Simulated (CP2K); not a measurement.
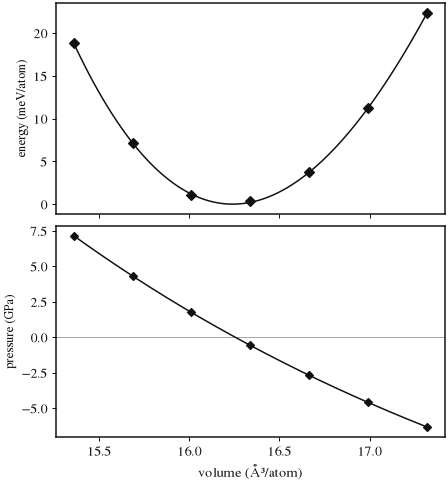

The figure shows the energy and pressure against volume for TiAl, space group P4/mmm (No. 123).

The given structure:
```
CELL_PARAMETERS angstrom
2.83730 0.00000 0.00000
0.00000 2.83730 0.00000
0.00000 0.00000 4.05910
ATOMIC_POSITIONS crystal
Ti 0.00000 0.00000 0.00000
Al 0.50000 0.50000 0.50000
```

Method: DFT in Gaussian orbitals with a plane-wave density, no spin polarisation; energies at scaled volumes of the given cell, shape and fractions fixed, counted from the fit's minimum, third-order Birch-Murnaghan fit (CP2K 2026.2). Level: PBE.

- k mesh: 9×9×7
- occupations: Fermi–Dirac
- smearing width: 0.05 eV
- potentials: GTH PBE with UZH TZVP basis
- density cutoff: 6123 eV
- program settings: ngrids 4, basis sets Ti TZVP-MOLOPT-PBE-GTH-q12, basis sets Al TZVP-MOLOPT-PBE-GTH-q3, cutoff ry 450 Ry, rel cutoff ry 60 Ry

Q: How stiff is the solid, and where is its volume at rest?

A: A third-order Birch–Murnaghan fit gives V0 = 16.24 Å³/atom, B0 = 113 GPa and B′ = 4.8.

Q: What does the pressure do across the range?

A: It falls from 7.15 GPa at volume 15.36 Å³/atom to −6.33 GPa at 17.32 Å³/atom, and changes sign near 16.26 Å³/atom.

Caveats: shape and atomic fractions are frozen while scaling, which makes layered, chain and framework solids too stiff.

The computed values:

| volume (Å³/atom) | energy (meV/atom) | pressure (GPa) |
| --- | --- | --- |
| 15.36 | 18.83 | 7.15 |
| 15.68 | 7.18 | 4.31 |
| 16.01 | 1.05 | 1.74 |
| 16.34 | 0.34 | −0.58 |
| 16.67 | 3.72 | −2.69 |
| 16.99 | 11.19 | −4.60 |
| 17.32 | 22.36 | −6.33 |

Timing: the PBE equation of state behind this (2 atoms in its input) took 6.9 min (wall time) on one thread of Arm Neoverse V2. The host was shared with other jobs, which can slow a run.
